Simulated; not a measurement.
CH$_{2}$O: single-point calculation

The run: single-point calculation of CH$_{2}$O. Method and program: RKS B3LYP-D4/def2-TZVPPD.

The input adds 3 ghost centres (basis functions without nuclei or electrons, not drawn) at the places of a partner molecule, so the energy is that in the basis of the pair. The geometry: rigid move from PBE0-D4/def2-TZVP.

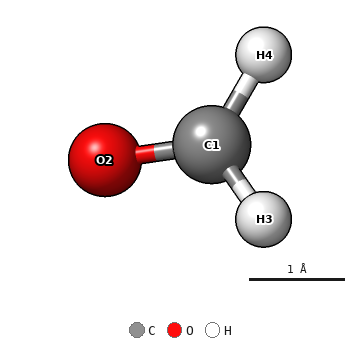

Figure 1. The input geometry (ball-and-stick view, seen at a tilt; atoms are numbered from 1 in the order of the input).

## Input
```yaml
crystal:
  periodic: [false, false, false]
  atoms:
    - {symbol: C, position_ang: [0.025837, -0.154615, -1.691855]}
    - {symbol: O, position_ang: [-0.471973, 0.823185, -1.212736]}
    - {symbol: H, position_ang: [0.552536, -0.903847, -1.069534]}
    - {symbol: H, position_ang: [-0.017519, -0.355242, -2.780619]}
basis:
  gaussian:
    orbitals: "def2-TZVPPD.json"
    ghost_atoms:
      - {symbol: Se, position_ang: [0.502335, 0.366589, 1.704003]}
      - {symbol: H, position_ang: [0.365841, -0.252385, 3.028973]}
      - {symbol: H, position_ang: [-0.950648, 0.433647, 1.534808]}
hamiltonian: {xc: {name: B3LYP}, dispersion: d4}
```

Launch command:
```bash
dft run in.yaml --threads 4 --pin off --events-out ev --progress --plain --max-ram 9574MiB
```

## The program's output
```
Functional definition: B3LYP
  name "B3LYP"
  cite "Stephens, Devlin, Chabalowski & Frisch, J. Phys. Chem. 98, 11623 (1994) doi:10.1021/j100096a001"
  cite "Becke, Phys. Rev. A 38, 3098 (1988) doi:10.1103/PhysRevA.38.3098"
  cite "Lee, Yang & Parr, Phys. Rev. B 37, 785 (1988) doi:10.1103/PhysRevB.37.785"
  cite "Vosko, Wilk & Nusair, Can. J. Phys. 58, 1200 (1980) doi:10.1139/p80-159"
  parameter a0 = 0.2
  parameter ax = 0.72
  parameter ac = 0.81
  exchange = (1 - a0 - ax)*slater_x + ax*b88_x + a0*exact_x
  correlation = (1 - ac)*vwn_rpa_c + ac*lyp_c
995 factors; their error is unknown
mean field evaluation 1: about -3113.8144 eV, gradient 4.4e1 eV
mean field evaluation 2: about -3105.1787 eV, gradient 8.1e1 eV
mean field evaluation 4: about -3117.2104 eV, gradient 2.9e0 eV
mean field evaluation 8: about -3117.2261 eV, gradient 6.2e-2 eV
mean field -3117.22613552 eV, -114.5559475488 hartree, gradient 2.6e-5 eV, S^2 0.000000; 0 other end points of the search recorded, 0 dependent functions left out
reference -3117.22634930 eV, -114.5559554048 hartree; 8, 8 occupied and 194, 194 virtual orbitals, 995 factors
Total energy: -3117.26542670 eV, -114.5573914730 hartree
```

## Key numbers

```tsv
quantity	value
outcome	converged
total energy	−3117.2654 eV
mean-field energy	−3117.2263 eV
dispersion energy	−0.0391 eV
SCF solution under orbital rotations	stable
hardware	4 threads of Intel Xeon @ 2.50GHz, 31 GiB of memory available, shared host
wall time	1.3 s (CPU time 4.2 s)
peak memory	0.42 GiB
```
